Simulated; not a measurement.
# Run report: SrTl, band-structure calculation

The run: band-structure calculation of SrTl (2 atoms in the cell). Method and program: DFT, PBE, all-electron PAW with datasets made for the crystal, scalar-relativistic, no spin polarisation.

The structure derives from an entry of the Crystallography Open Database. It belongs to a series of runs on one base structure; here: datasets made for the crystal in place of LAPW.

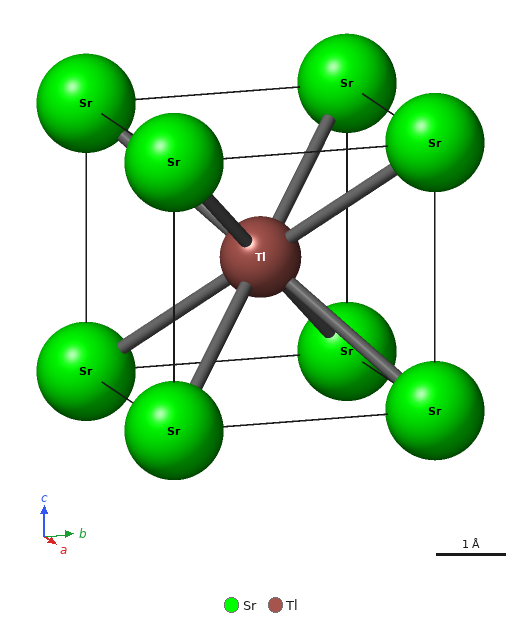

*The structure as given in the input (ball-and-stick view of the cell of the calculation, seen slightly off an axis).*

Near neighbours in the crystal (not all of them lie inside the picture): Sr has 8 Tl at 3.49 Å; Tl has 8 Sr at 3.49 Å.

**Input file**
```yaml
crystal:
  lattice:
    - [4.032, 0.0, 0.0]
    - [0.0, 4.032, 0.0]
    - [0.0, 0.0, 4.032]
  atoms:
    - { symbol: Sr, position: [0.0, 0.0, 0.0] }
    - { symbol: Tl, position: [0.5, 0.5, 0.5] }
kpoints:
  mp_grid: { grid: [8, 8, 8] }
  band_path:
    path:
      - [0.0, 0.0, 0.0]
      - [0.0, 0.5, 0.0]
      - [0.5, 0.5, 0.0]
      - [0.0, 0.0, 0.0]
      - [0.5, 0.5, 0.5]
      - [0.0, 0.5, 0.0]
      - [0.5, 0.5, 0.5]
      - [0.5, 0.5, 0.0]
    npoints: 8
scf:
  occupations: { method: fermi_dirac, width: 0.05 }
hamiltonian:
  xc: pbe
  pseudopotentials: { kind: all_electron, datasets: crystal }
output:
  forces: true
  stress: true
  eigenvalues: true
  efg: { contact_densities: true }
```

Launch command:
```bash
dft run input.yaml --threads 1 --pin off --max-ram 2048MiB --backend cpu --events-out ev --progress --plain --runs-dir out
```

**Log**
```
hamiltonian.pseudopotentials.datasets: crystal makes datasets for this crystal and solves the spheres of its atoms anew in each pass: cutoff 240.0 eV, the density's 960.0 eV; recipe 3f763484892e.33, for an error of 0.50 meV an atom under PBE, 1.0 meV for the cell; an energy difference from a run of another recipe may be off by several times the error for the cell, under r2SCAN by more, where some 0.1 meV an atom stays at smaller errors; Sr in spheres of 1.376 Å, 10 of its electrons in bands; Tl in spheres of 1.376 Å, 13 of its electrons in bands
band count auto-derived: 18 (N_el = 23.0; filled up to band 12; 16 by the electrons, moments and atoms)
Sr, Tl: output.efg is read without spin–orbit coupling, which moves field gradients at and beside such atoms by some per cent and up to a factor of two; PAW files take it under magnetization.noncollinear and magnetization.spin_orbit
Engine: dft, x86_64-unknown-linux-gnu
Pseudopotentials: kind: all_electron
Pseudopotential: Sr, paw, valence charge 10, recommended cutoff 240 eV (normal), crystal/all_electron/pbe/scalar/gaussian/Sr, Koelling and Harmon's equation, gaussian nucleus
Pseudopotential: Tl, paw, valence charge 13, recommended cutoff 240 eV (normal), crystal/all_electron/pbe/scalar/gaussian/Tl, Koelling and Harmon's equation, gaussian nucleus
Functional definition: PBE
  parameter kappa = 0.804
  parameter beta = 0.06672455060314922
  exchange = pbe_x(kappa = kappa, mu = beta*pi^2/3)
  correlation = pbe_c(beta = beta)
Crystal: 2 atoms, lattice volume = 65.548 Å³
Basis set: ecut = 240 eV, 515 PW (Γ), exchange–correlation on 48×48×48 points (8 copies of the dense FFT grid, shifted against one another)
Bands: 18, of which v1, the nominal top of the filled ones, is band 12 counted from 1 (11 counted from 0)
Symmetry: 48 space group operations
Space group: Pm-3m (ITA 221), of the structure as read, at distance tolerance 4.0e-5 Å
k-points: 35 of 512
Non-local potential: Sr, projectors of the file, l = 0: 2, l = 1: 2, l = 2: 2
Non-local potential: Tl, projectors of the file, l = 0: 1, l = 1: 1, l = 2: 2
PAW form: soft (Blöchl's): semilocal exchange-correlation on the pseudo side does not see the compensation charge
PAW one-centre angular grid: Sr, 110 points (default); XC on its mesh's 1893 points in the sphere
PAW one-centre angular grid: Tl, 590 points (default); XC on its mesh's 1811 points in the sphere
Initial density: superposition of atomic densities (neutral atoms: chi_scale 0, normalization atom)
Initial wavefunctions: pseudopotential atomic-orbital guess
Functional: x = pbe(κ = 0.804, μ = 0.2195149727645171), c = pbe(β = 0.06672455060314922)
iter 1 solved again at ethr=1.35e-3 eV; its pass at ethr=1.00e-1 eV (dr2=3.10e-1 eV) is discarded
SCF iter   1: F=—  HF=-637296.249690 eV  |F-HF|=—  |Δ(HF+E_count)|=         —  Δρ=1.98e-2  dr2=2.98e-1  ethr=1.35e-3  ⟨swp⟩=3.5  Hψ=3783  notcnv=0
preconditioner: auto → Kerker (q_TF=auto, 2.291 Å⁻¹)  [metal: Δε(μ)=0.084 eV  Ē_g=14.805 eV  σ=0.050 eV  W_gap=0.39  n_scr=18 (ndim 8)  ℏωp=21.0 eV  f_vac=0.000  D(μ)=1.61/eV (n_scr^D=6)]
SCF iter   2: F=—  HF=-637296.196544 eV  |F-HF|=—  |Δ(HF+E_count)|=   5.31e-2  Δρ=1.17e-2  dr2=1.08e-1  ethr=1.30e-3  ⟨swp⟩=2.1  Hψ=1263  notcnv=0
iter 3 solved again at ethr=1.80e-5 eV; its pass at ethr=4.70e-4 eV (dr2=4.14e-3 eV) is discarded
SCF iter   3: F=—  HF=-637296.170231 eV  |F-HF|=—  |Δ(HF+E_count)|=   2.63e-2  Δρ=2.29e-3  dr2=4.08e-3  ethr=1.80e-5  ⟨swp⟩=2.0  Hψ=2968  notcnv=0
SCF iter   4: F=—  HF=-637296.173006 eV  |F-HF|=—  |Δ(HF+E_count)|=   2.78e-3  Δρ=1.48e-3  dr2=1.48e-3  ethr=1.77e-5  ⟨swp⟩=3.0  Hψ=1223  notcnv=0
SCF iter   5: F=—  HF=-637296.174188 eV  |F-HF|=—  |Δ(HF+E_count)|=   1.18e-3  Δρ=2.33e-4  dr2=7.30e-5  ethr=6.44e-6  ⟨swp⟩=3.0  Hψ=1835  notcnv=0
SCF iter   6: F=—  HF=-637296.174213 eV  |F-HF|=—  |Δ(HF+E_count)|=   2.50e-5  Δρ=1.05e-4  dr2=1.16e-5  ethr=3.18e-7  ⟨swp⟩=3.0  Hψ=1303  notcnv=0
SCF iter   7: F=—  HF=-637296.174213 eV  |F-HF|=—  |Δ(HF+E_count)|=   1.63e-7  Δρ=3.83e-5  dr2=1.90e-6  ethr=5.04e-8  ⟨swp⟩=3.0  Hψ=1108  notcnv=0
SCF iter   8: F=-637296.174213 eV  HF=-637296.174213 eV  |F-HF|=5.05e-8  |Δ(HF+E_count)|=   3.37e-7  Δρ=6.96e-6  dr2=3.17e-8  ethr=8.27e-9  ⟨swp⟩=3.1  Hψ=1135  notcnv=0
SCF 1 converged in 8 iterations: F = -637296.174213 eV  dr2 = 3.17e-8
  Residual-converged pass: ⟨swp⟩=4.0  Hψ=1501  notcnv=0  max |occ|·‖R‖ = 5.3e-6 eV (tolerance 5.3e-6 eV)  dr2=2.82e-8  dr2_onsite=2.99e-8  max |Δocc| = 4.4e-9
  greatest PAW one-centre occupation: 0.986 electrons in one spin orbital (limit 2), on the Sr atom at site 0 (counted from 0), in its partial waves of l = 0
```

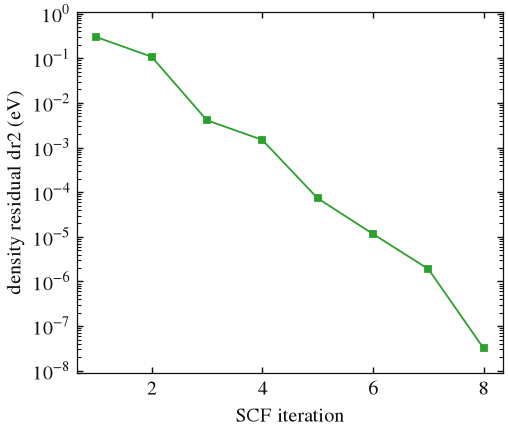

*Convergence of the self-consistent field: density residual dr2 against the SCF iteration.*

The residual falls at every step.

```
NSCF: frozen V_eff on 57 k-points
SCF converged after 8 iterations
Free energy (F): -637296.174213 eV
Harris-Foulkes:  -637296.174213 eV  (|F-HF|=5.05e-8)
Internal energy: -637296.160631 eV  (E = F + TS)
E sigma→0 (E₀):  -637296.167422 eV
Entropy (-TS):   -0.013582 eV (-6.791 meV/atom)
Past the cutoff: the bands carry plane waves up to 1.75 times it, of which those up to 1.5 times it add -0.000462 eV an atom, each by itself; the spheres take 0.000572 eV an atom off the energy for waves past 1.75 times it
By the cutoff:   a pressure is off by up to 0.007 GPa (1.2 times the spheres' own share and the shells' term, over an atom's volume, and 0.004 GPa: a bound that held against runs at twice the plane waves)
Past the cutoffs: a stress includes 0.0018 GPa for waves and charges beyond them, in addition to the slope of what the spheres take
In the spheres:  the bands' charges fall short by 1.2e-6 e at most (sound up to 1e-3)
Fermi energy:    12.086992 eV
--- Per-component energies (eV) ---
  E_band       = -30.179688
  E_kinetic    = 315.640691
  E_local      = -1190.150737  (includes V_loc(G=0)·N_el)
  E_nonlocal   = 383.326880
  E_hartree    = 544.260734
  E_xc         = -158.176327
  E_vxc        = -193.819835  (∫ρ·V_xc dr)
  E_paw        = -639134.669748  (= ΣΔE_a)
  E_vpaw       = -4112.510232  (= ΣTr[D̂ρ^β])
  E_ewald      = -1735.200804
  E_smearing   = -0.013582  (= −TS)
  E_closure    = 3678.808682  (closes the sum)
  Σ components = -637296.174213   (vs F -637296.174213, Δ=0.00e0)
  The terms above E_closure are by the made datasets' own strengths, without shells solved beside the bands.
--- Forces (eV/Å), atoms counted from 1 ---
  atom   1  Sr    -0.00000000    -0.00000000    -0.00000000
  atom   2  Tl     0.00000000     0.00000000     0.00000000
  max |Σ_I F_I| component: 3.21e-29 eV/Å
--- Stress (GPa, compression-positive) ---
        1.694987       0.000000       0.000000
        0.000000       1.694987      -0.000000
        0.000000      -0.000000       1.694987
  P = ⅓ Tr σ = 1.6950 GPa (16.950 kbar)
--- PAW observables at the nuclei: V_zz in 10²¹ V/m², potentials from the cell's mean, atoms counted from 1 ---
  atom   1  Sr V_zz =    +0.000000   η = 0.0000   by run symmetry: forbidden
            electrostatic potential = -5510.491282 V   contact ρ = 401145.988895 e/Å³
  atom   2  Tl V_zz =    +0.000000   η = 0.0000   by run symmetry: forbidden
            electrostatic potential = -17132.263451 V   contact ρ = 15273641.861289 e/Å³
--- Band table (eV; the first three rows and the last of 35) ---
  k-point 0: bands = ["-23.7022", "-5.6590", "-5.6590", "-5.6590", "0.6204", "0.6204", "0.7403", "0.7403", "0.7403", "4.2093", "13.3346", "13.3346", "14.9743", "14.9743", "14.9743", "16.5423"]
  k-point 1: bands = ["-23.7005", "-5.6937", "-5.6571", "-5.6571", "0.6229", "0.6437", "0.7369", "0.7369", "0.7415", "4.3659", "12.6652", "13.3821", "14.7039", "14.7084", "14.7084", "17.1783"]
  k-point 2: bands = ["-23.6966", "-5.7759", "-5.6524", "-5.6524", "0.6289", "0.6997", "0.7287", "0.7287", "0.7446", "4.8036", "11.1203", "13.5059", "14.2280", "14.2280", "15.3532", "17.1749"]
  k-point 34: bands = ["-23.6698", "-5.8237", "-5.8237", "-5.8237", "0.6840", "0.6840", "0.6840", "0.8722", "0.8722", "7.4220", "10.6512", "10.6512", "10.6512", "16.4482", "16.4482", "16.4482"]
```

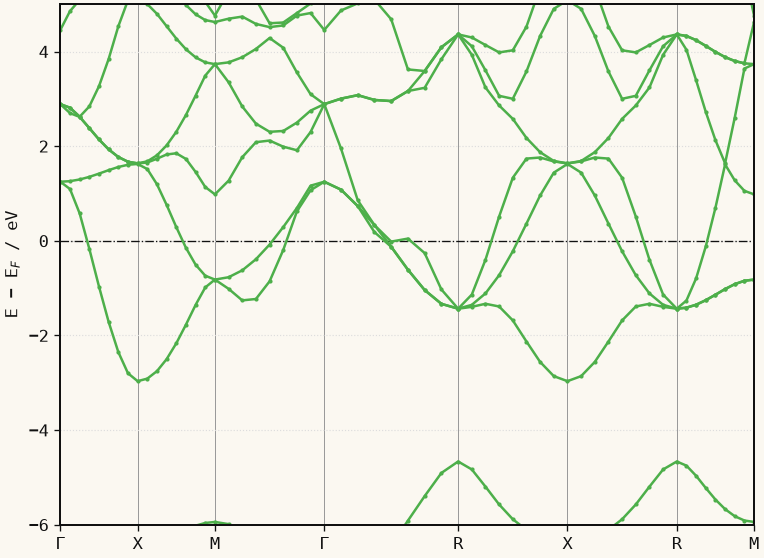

*Band structure along Γ–X–M–Γ–R–X–R–M, with energies from the Fermi level.*

Bands cross the Fermi level: a metal at this level of theory.

**Key numbers**

- outcome: converged
- space group (tolerance 0.01 Å): Pm-3m (221)
- electrons in bands (core shells apart): 23
- free energy: −637296.1742 eV
- Fermi energy: 12.087 eV
- pressure: 1.69 GPa
- field gradient V_zz (10²¹ V/m²): zero at all sites
- electronic character: metal
- largest force (length of the vector): under 0.001 eV/Å
- hardware: 1 thread of Intel Xeon @ 2.50GHz (Skylake/Cascade Lake), 160 GiB of memory available, shared host
- wall time: 18 s
- peak memory: 0.48 GiB

**Notes**

Warnings of the run: the field gradients leave out spin–orbit coupling. Spin–orbit coupling is left out, which matters for Tl.
